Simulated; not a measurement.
Geometry relaxation, with input and output: LaGdBr$_{2}$O$_{2}$ (part 1 of 6)

System: LaGdBr$_{2}$O$_{2}$ (P1, 24 atoms in the cell).
Method: DFT PBE+U, scalar-relativistic, plane waves, PAW, Ueff = 4 eV on Gd f, spin-polarised.

The structure derives from a Materials Project entry. It belongs to a series of runs on one base structure; here: the perfect supercell shaken and relaxed. Figures and captions count atoms from 1; the log counts them from 0 in places.

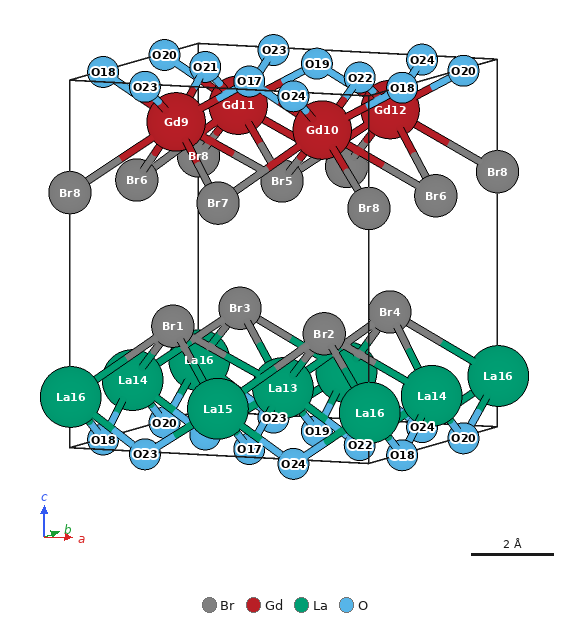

The structure as given in the input (ball-and-stick view of the cell of the calculation, seen slightly off an axis; atoms are numbered from 1 in the order of the input). An atom can appear more than once, as a periodic image.

Input:
```yaml
crystal:
  lattice:
    - [0.0, -7.9908512618, 0.0]
    - [-7.9908512618, 0.0, 0.0]
    - [0.0, 0.0, -9.0927668299]
  atoms:
    - { symbol: Br, position: [0.2414229612, 0.2417511588, 0.3167936894] }
    - { symbol: Br, position: [0.7417503769, 0.2556876429, 0.3162742128] }
    - { symbol: Br, position: [0.2463719492, 0.7528637462, 0.3147871406] }
    - { symbol: Br, position: [0.7530883769, 0.7396229978, 0.3278660269] }
    - { symbol: Br, position: [0.4939253884, 0.5035953519, 0.6966143333] }
    - { symbol: Br, position: [0.0108454367, 0.497675743, 0.6791873046] }
    - { symbol: Br, position: [0.5011397775, -0.010523604, 0.6880096688] }
    - { symbol: Br, position: [0.0003182187, 0.0020675507, 0.6937624824] }
    - { symbol: Gd, position: [0.2518977534, 0.2431972208, 0.8730004322], spin: 7.53 }
    - { symbol: Gd, position: [0.7378069848, 0.2492632875, 0.8710325], spin: 7.53 }
    - { symbol: Gd, position: [0.2398536235, 0.7533598565, 0.867029319], spin: 7.53 }
    - { symbol: Gd, position: [0.7498489153, 0.7491561698, 0.8772909455], spin: 7.53 }
    - { symbol: La, position: [0.4984722935, 0.5003278365, 0.1337928758] }
    - { symbol: La, position: [-0.0020673907, 0.4952965326, 0.1344624109] }
    - { symbol: La, position: [0.495642417, 0.0008162573, 0.1271905383] }
    - { symbol: La, position: [0.0043075023, -0.0012406393, 0.1384400827] }
    - { symbol: O, position: [0.4929099904, 0.2514561356, 0.992475064] }
    - { symbol: O, position: [0.0054035348, 0.2480231863, 0.9977502034] }
    - { symbol: O, position: [0.5010533657, 0.7582687059, 0.9907679392] }
    - { symbol: O, position: [-0.0057152301, 0.75138452, 0.9931152305] }
    - { symbol: O, position: [0.2398898119, 0.4971737781, 0.9966137227] }
    - { symbol: O, position: [0.7545516986, 0.5016544186, 0.989401415] }
    - { symbol: O, position: [0.2502776292, 0.0040934134, 0.9923307366] }
    - { symbol: O, position: [0.7490674557, -0.0006521403, 0.9883011353] }
basis:
  ecutwfc: 420
  xc_grid: 2
kpoints:
  mp_grid: { grid: [2, 2, 2], shift: [0.5, 0.5, 0.5] }
hamiltonian:
  xc: pbe
  hubbard: { sites: [{ species: Gd, l: f, u_eff: 4.0 }] }
scf:
  occupations: { method: gaussian, width: 0.02 }
  lower_state_search: "off"
output:
  forces: true
  stress: false
  eigenvalues: true
  populations: true
  hubbard: { sites: [{ species: Gd, l: f }] }
magnetization:
  spin_polarized: true
relax:
  adjacent_minimum: "off"
  f_tol: 0.03
  max_steps: 25
```

Hardware: 8 threads of AMD EPYC (Zen 5), 32 GiB of memory available, shared host.

Command:
```bash
dft run input.yaml --threads 8 --pin off --max-ram 14336MiB --backend cpu --events-out ev --progress --plain --runs-dir out
```

What the program printed:
```
Br: projections on atomic orbitals take those of the free atom [Ar 3d10] 4s2 4p5, of charge +0.00 (hamiltonian.pseudopotentials.projection_atoms); the dataset's partial waves leave at most 2.8e-6 of an orbital's norm unspanned inside its sphere
Gd: projections on atomic orbitals take those of the free atom [Kr 4d10] 4f7 5s2 5p6 5d1 6s2, of charge +0.00 (hamiltonian.pseudopotentials.projection_atoms); the dataset's partial waves leave at most 2.5e-4 of an orbital's norm unspanned inside its sphere
La: projections on atomic orbitals take those of the free atom [Kr 4d10] 4f0 5s2 5p6 5d1 6s2, of charge +0.00 (hamiltonian.pseudopotentials.projection_atoms); the dataset's partial waves leave at most 1.9e-5 of an orbital's norm unspanned inside its sphere
O: projections on atomic orbitals take those of the free atom [He] 2s2 2p4, of charge +0.00 (hamiltonian.pseudopotentials.projection_atoms); the dataset's partial waves leave at most 1.9e-8 of an orbital's norm unspanned inside its sphere
Engine: dft, x86_64-unknown-linux-gnu
Pseudopotentials: kind: paw
Pseudopotential: Br, paw, valence charge 7, recommended cutoff 420 eV (normal), Br.paw
Pseudopotential: Gd, paw, valence charge 18, recommended cutoff 420 eV (normal), Gd.paw
Pseudopotential: La, paw, valence charge 11, recommended cutoff 420 eV (normal), La.paw
Pseudopotential: O, paw, valence charge 6, recommended cutoff 420 eV (normal), O.paw
Functional definition: PBE
  parameter kappa = 0.804
  parameter beta = 0.06672455060314922
  exchange = pbe_x(kappa = kappa, mu = beta*pi^2/3)
  correlation = pbe_c(beta = beta)
Crystal: 24 atoms, lattice volume = 580.607 Å³
Basis set: ecut = 420 eV, 11343 PW (Γ), exchange–correlation on 108×108×128 points (8 copies of the dense FFT grid, shifted against one another)
Bands: 151, of which v1, the nominal top of the filled ones, is band 110 counted from 1 (109 counted from 0)
Symmetry: 1 space group operations
Space group: P1 (ITA 1), of the structure as read, at distance tolerance 8.3e-5 Å
Magnetic group: BNS 1.1 (UNI 1), of the structure as read, at distance tolerance 8.3e-5 Å
k-points: 4 of 8 (time reversal used)
Non-local potential: Br, projectors of the file, l = 0: 2, l = 1: 2, l = 2: 2
Non-local potential: Gd, projectors of the file, l = 0: 3, l = 1: 2, l = 2: 2, l = 3: 3
Non-local potential: La, projectors of the file, l = 0: 3, l = 1: 2, l = 2: 2, l = 3: 3
Non-local potential: O, projectors of the file, l = 0: 2, l = 1: 2, l = 2: 1
PAW form: soft (Blöchl's): semilocal exchange-correlation on the pseudo side does not see the compensation charge
PAW one-centre angular grid: Br, 110 points (default); XC on 64 Gauss nodes
PAW one-centre angular grid: Gd, 590 points (default); XC on 64 Gauss nodes
PAW one-centre angular grid: La, 590 points (default); XC on 64 Gauss nodes
PAW one-centre angular grid: O, 110 points (default); XC on 64 Gauss nodes
Initial density: superposition of atomic densities (chi_scale 0.1, normalization cell, long waves kept (reshape's long-wave potential 0.16 eV rms))
Starting moments: Σ|m| = 30.12 μB on 4 of 24 sites
Initial wavefunctions: pseudopotential atomic-orbital guess
Functional: x = pbe(κ = 0.804, μ = 0.2195149727645171), c = pbe(β = 0.06672455060314922)
```

Cost: the PBE+U relaxation behind this (24 atoms in its input) took 5 min (wall time) on 8 threads of AMD EPYC 9R45 (Zen 5). The machine was shared, so the time is rough. The program was a development build.
